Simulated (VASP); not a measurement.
# The band structure of InSe

InSe in the trigonal space group R3m, a = 4.000 Å and c = 24.950 Å. The bands below were calculated in VASP with the r²SCAN functional (4 × 4 × 4 k-points). Zero is the top of the valence band.

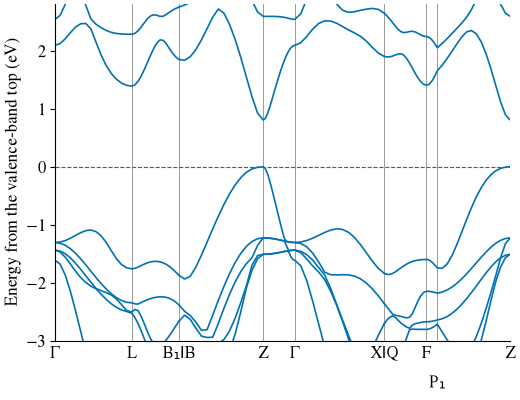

Both band edges lie at Z on this path. The smallest gap on the path, 0.81 eV, is a vertical one to within 0.01 eV. The run leaves out spin–orbit coupling, which for In splits and shifts bands noticeably.

The run (VASP, SCF and bands, r2SCAN, InSe, 4 atoms, k-mesh 4×4×4, cutoff 400 eV) took 12 min on 8 MPI ranks of AMD EPYC 7R43 (Zen 3), shared host.
